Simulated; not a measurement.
# LaCl3: a spread of methods and bases

How do the results and run time of LaCl3 respond when the settings are drawn wide?

Computed with an electronic-structure code, Gaussian basis. Level: the settings change from run to run.

### 1 The molecule

The geometry comes from an earlier relaxation with PBE-D4/def2-SVP; it is a stationary point. La takes a core potential in def2 sets; no spin-orbit term is included.

4 atoms, charge 0, spin multiplicity 1.

Atoms are counted from 1 here; the program's logs count them from 0.

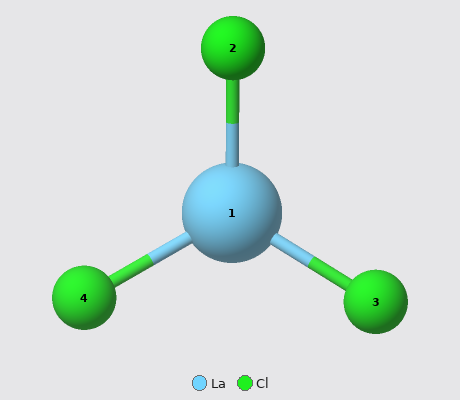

The structure; lanthanum blue, chlorine green; atoms are numbered from 1 in the order of the file.

### 2 PBE0/def2-TZVP

This run has atoms shaken by 0.03 Å, D3(BJ) dispersion.

in.yaml reads:

```yaml
crystal:
  periodic: [false, false, false]
  atoms:
    - {symbol: La, position_ang: [-0.045369, 0.037106, 0.416768]}
    - {symbol: Cl, position_ang: [2.564493, -0.020516, -0.047239]}
    - {symbol: Cl, position_ang: [-1.242294, 2.253378, -0.218641]}
    - {symbol: Cl, position_ang: [-1.316426, -2.199740, -0.162940]}
basis:
  gaussian: {orbitals: def2-TZVP}
hamiltonian: {xc: {name: PBE0}, dispersion: d3bj}
scf: {omitted_lower_state_checks: [starts]}
output: {forces: true}
```

Started as:

```
$ dft run in.yaml --threads 4 --pin off --events-out ev --progress --plain --max-ram 3916MiB
```

The program printed:

```text
Functional definition: PBE0
  name "PBE0"
  cite "Adamo & Barone, J. Chem. Phys. 110, 6158 (1999) doi:10.1063/1.478522"
  cite "Perdew, Burke & Ernzerhof, Phys. Rev. Lett. 77, 3865 (1996) doi:10.1103/PhysRevLett.77.3865"
  parent pbe
  parameter a = 0.25
  parameter kappa = 0.804
  parameter beta = 0.06672455060314922
  exchange = (1 - a)*pbe_x(kappa = kappa, mu = beta*pi^2/3) + a*exact_x
  correlation = pbe_c(beta = beta)
these checks for a lower state are left out or cut short: starts
1158 factors; their error is unknown
mean field evaluation 1: about -38420.7495 eV, gradient 3.0e1 eV
mean field evaluation 2: about -38418.2630 eV, gradient 4.5e1 eV
mean field evaluation 4: about -38423.2035 eV, gradient 1.6e0 eV
mean field evaluation 8: about -38423.2128 eV, gradient 7.0e-2 eV
mean field evaluation 16: about -38423.3361 eV, gradient 4.7e-5 eV
mean field -38423.33606628 eV, -1412.0315561630 hartree, gradient 4.7e-5 eV, S^2 0.000000; 0 other end points of the search recorded, 0 dependent functions left out
the calculation of the forces begins
reference -38423.33610863 eV, -1412.0315577197 hartree; 31, 31 occupied and 120, 120 virtual orbitals, 1158 factors
Total energy: -38423.45239210 eV, -1412.0358310583 hartree
Atom 0 at    -0.045369     0.037106     0.416768 Å, force     0.357477    -0.354650    -0.282377 eV/Å
Atom 1 at     2.564493    -0.020516    -0.047239 Å, force    -0.577164     0.027362     0.127660 eV/Å
Atom 2 at    -1.242294     2.253378    -0.218641 Å, force     0.024285    -0.073073     0.034825 eV/Å
Atom 3 at    -1.316426    -2.199740    -0.162940 Å, force     0.195403     0.400361     0.119893 eV/Å
Dipole moment:    -0.096357     0.068693     0.842237 e Å
Checks for a lower state left out: starts
```

Wall time 2.4 s (4 threads of Arm Neoverse V1, shared host).

Largest force 0.592 eV/Å, dipole 4.09 D.

### 3 SVWN5/def2-TZVP

Options: multiplicity 3, a point charge of 2.00 e beside it, the search for lower states set to full.

in.yaml reads:

```yaml
crystal:
  periodic: [false, false, false]
  atoms:
    - {symbol: La, position_ang: [-0.006468, -0.001975, 0.432832]}
    - {symbol: Cl, position_ang: [2.543847, -0.024919, -0.106481]}
    - {symbol: Cl, position_ang: [-1.246685, 2.214869, -0.152796]}
    - {symbol: Cl, position_ang: [-1.290685, -2.187974, -0.173555]}
basis:
  gaussian: {orbitals: def2-TZVP, point_charges: [{charge: 2.00, position_ang: [5.725, -0.854, 0.496]}]}
magnetization: {spin_polarized: true, initial_magnetization: 2}
hamiltonian: {xc: {name: SVWN5}}
scf: {lower_state_search: full}
output: {forces: true}
```

Launched as before.

The program printed:

```text
Functional definition: SVWN5
  name "SVWN5"
  cite "Dirac, Proc. Camb. Phil. Soc. 26, 376 (1930) doi:10.1017/S0305004100016108"
  cite "Slater, Phys. Rev. 81, 385 (1951) doi:10.1103/PhysRev.81.385"
  cite "Vosko, Wilk & Nusair, Can. J. Phys. 58, 1200 (1980) doi:10.1139/p80-159"
  exchange = slater_x
  correlation = vwn5_c
1086 factors; their error is unknown
mean field evaluation 1: about -38306.2072 eV, gradient 2.3e1 eV
mean field evaluation 2: about -38283.9020 eV, gradient 6.1e1 eV
mean field evaluation 4: about -38306.7892 eV, gradient 1.9e1 eV
mean field evaluation 8: about -38310.1049 eV, gradient 3.0e0 eV
mean field evaluation 16: about -38306.2082 eV, gradient 2.3e1 eV
mean field evaluation 32: about -38310.1686 eV, gradient 8.7e-5 eV
mean field evaluation 64: about -38310.1387 eV, gradient 9.4e-2 eV
mean field evaluation 96: about -38309.4553 eV, gradient 1.9e-1 eV
mean field evaluation 128: about -38310.1004 eV, gradient 2.1e-1 eV
mean field evaluation 160: about -38303.2597 eV, gradient 2.3e1 eV
mean field evaluation 192: about -38259.4136 eV, gradient 1.6e2 eV
mean field evaluation 224: about -38285.2487 eV, gradient 3.5e1 eV
mean field evaluation 256: about -38310.0121 eV, gradient 3.9e0 eV
mean field -38310.16861764 eV, -1407.8727291332 hartree, gradient 7.0e-6 eV, S^2 2.001833; 15 other end points of the search recorded, 0 dependent functions left out
the calculation of the forces begins
reference -38310.16868079 eV, -1407.8727314539 hartree; 32, 30 occupied and 119, 121 virtual orbitals, 1086 factors
Total energy: -38310.16868079 eV, -1407.8727314539 hartree
Atom 0 at    -0.006468    -0.001975     0.432832 Å, force    -0.419559    -0.035251     0.265831 eV/Å
Atom 1 at     2.543847    -0.024919    -0.106481 Å, force     2.414143    -0.433848     0.135598 eV/Å
Atom 2 at    -1.246685     2.214869    -0.152796 Å, force    -0.291505     0.549333    -0.064136 eV/Å
Atom 3 at    -1.290685    -2.187974    -0.173555 Å, force    -0.250028    -0.474734    -0.062202 eV/Å
Dipole moment:    -2.030009     0.213735     0.082285 e Å
```

Run time: 19 s. Hardware: 4 threads of Arm Neoverse V1, shared host.

Largest force 2.457 eV/Å, dipole 9.81 D, ⟨S²⟩ 2.002.

### 4 B2GP-PLYP/def2-mTZVPP

Set apart from the defaults: charge -1, multiplicity 2, the search for lower states set to light.

in.yaml reads:

```yaml
crystal:
  periodic: [false, false, false]
  atoms:
    - {symbol: La, position_ang: [-0.006468, -0.001975, 0.432832]}
    - {symbol: Cl, position_ang: [2.543847, -0.024919, -0.106481]}
    - {symbol: Cl, position_ang: [-1.246685, 2.214869, -0.152796]}
    - {symbol: Cl, position_ang: [-1.290685, -2.187974, -0.173555]}
basis:
  gaussian: {orbitals: def2-mTZVPP}
total_charge: -1
magnetization: {spin_polarized: true, initial_magnetization: 1}
hamiltonian: {xc: {name: B2GP-PLYP}}
scf: {lower_state_search: light}
```

Launched as before.

The program printed:

```text
Functional definition: B2GP-PLYP
  name "B2GP-PLYP"
  cite "Karton, Tarnopolsky, Lamère, Schatz & Martin, J. Phys. Chem. A 112, 12868 (2008) doi:10.1021/jp801805p"
  cite "Becke, Phys. Rev. A 38, 3098 (1988) doi:10.1103/PhysRevA.38.3098"
  cite "Lee, Yang & Parr, Phys. Rev. B 37, 785 (1988) doi:10.1103/PhysRevB.37.785"
  parameter a = 0.65
  parameter c = 0.36
  exchange = (1 - a)*b88_x + a*exact_x
  correlation = (1 - c)*lyp_c + c*(mp2_os + mp2_ss)
1110 factors; integrals over basis functions are off by at most 2.1e-4 eV
mean field evaluation 1: about -38409.6371 eV, gradient 7.9e0 eV
mean field evaluation 2: about -38409.6929 eV, gradient 8.0e0 eV
mean field evaluation 4: about -38410.5812 eV, gradient 1.1e0 eV
mean field evaluation 8: about -38410.6413 eV, gradient 8.6e-2 eV
mean field evaluation 16: about -38410.6415 eV, gradient 7.3e-4 eV
mean field -38410.64147664 eV, -1411.5650385985 hartree, gradient 5.0e-6 eV, S^2 0.751073; 2 other end points of the search recorded, 0 dependent functions left out
15 core orbitals not correlated: weight in the atoms' cores, before any rotation towards them, 1.000 or more for the frozen orbitals, at most 0.000 for the correlated occupied ones
reference -38410.64161122 eV, -1411.5650435443 hartree; 17, 16 occupied and 82, 83 virtual orbitals, 1110 factors
second order -20.34343884 eV of doubles, -0.00000000 eV of singles
Total energy: -38417.96524920 eV, -1411.8341822760 hartree
```

It took 5.5 s on 4 threads of Arm Neoverse V1, shared host.

⟨S²⟩ 0.751.

### 5 All runs side by side

| level | charge | multiplicity | geometry | functions | energy (eV) | time |
| --- | --- | --- | --- | --- | --- | --- |
| PBE0/def2-TZVP | 0 | 1 | shaken | 151 | -38423.452 | 2.4 s |
| SVWN5/def2-TZVP | 0 | 3 | relaxed, point charge | 151 | -38310.169 | 19 s |
| B2GP-PLYP/def2-mTZVPP | -1 | 2 | relaxed | 114 | -38417.965 | 5.5 s |

### 6 Outcome

```
quantity                  value
    runs                      3
quickest  PBE0/def2-TZVP, 2.4 s
 slowest  SVWN5/def2-TZVP, 19 s
```

The runs differ in state or geometry as well as level, so their energies can't be set against each other. Run time spans a factor of 8, from PBE0/def2-TZVP to SVWN5/def2-TZVP. The jobs differ in tasks and options as well as level.
